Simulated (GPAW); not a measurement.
## Electronic structure of TiP in real space

```cif
data_structure
_symmetry_space_group_name_H-M 'P 1'
_symmetry_Int_Tables_number 1
_cell_length_a 3.5130
_cell_length_b 3.5130
_cell_length_c 11.7500
_cell_angle_alpha 90.000
_cell_angle_beta 90.000
_cell_angle_gamma 120.000
_cell_volume 125.58
loop_
_atom_site_label
_atom_site_type_symbol
_atom_site_fract_x
_atom_site_fract_y
_atom_site_fract_z
_atom_site_occupancy
Ti1 Ti 0.66667 0.33333 0.87500 1
Ti2 Ti 0.33333 0.66667 0.37500 1
Ti3 Ti 0.66667 0.33333 0.62500 1
Ti4 Ti 0.33333 0.66667 0.12500 1
P1 P 0.33333 0.66667 0.75000 1
P2 P 0.66667 0.33333 0.25000 1
P3 P 0.00000 0.00000 0.50000 1
P4 P 0.00000 0.00000 0.00000 1
```

Space group P6₃/mmc; not relaxed (largest force 1.4 eV/Å); computed pressure about −5 GPa in this cell.

All numbers below come from Kohn-Sham DFT of a periodic cell, PBEsol, PAW data sets made by gpaw-setup for the functional (GPAW).

The density is the valence pseudo-density of a PAW calculation; it isn't the true density close to the nuclei.

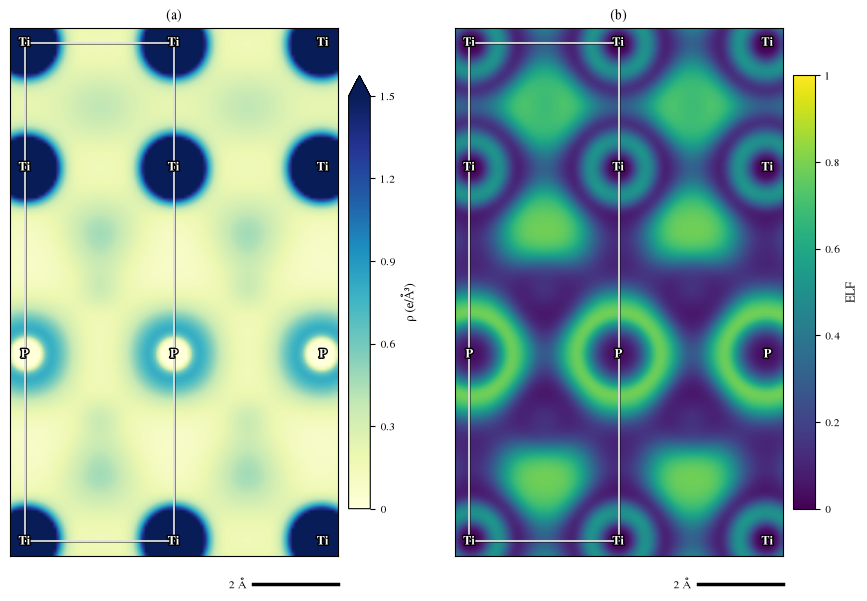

Figure 1. (a) valence charge density (pseudo); (b) electron localisation function on the (100) plane of the conventional cell.

> What do the fields say about this system?

- The plane passes through Ti and P nuclei.
- Ti–Ti (2.94 Å): the density is about 0.22 e/Å³ at the midpoint; the ELF is about 0.30 at the midpoint: no localised pair shows between them.
- Between the atoms the lowest density in this plane is 0.08 e/Å³.
- The features right at Ti lie inside the PAW spheres, where the map follows smoothed inner orbitals and isn't to be read closely.

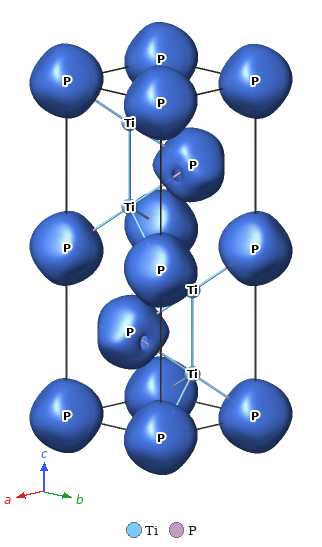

Figure 2. Isosurface of the ELF at 0.7 (blue), seen at an oblique angle. Core shells and regions of very low density are left out. Sticks mark near contacts.

> Describe the localisation domains.

At this value the surface marks out four regions wrapped around P (the valence shell of each), counted in one cell of 8 atoms. Regions shared between cells count once.


Ti–P (2.50 Å): the ELF peaks at about 0.75 in the valence shell of P, 0.9 Å from its nucleus, and is about 0.40 at the midpoint.

The PBEsol single point behind this (8 atoms in its input) needed 2.6 min of wall time on one thread of Arm Neoverse V2. The host was shared, so the time is rough.
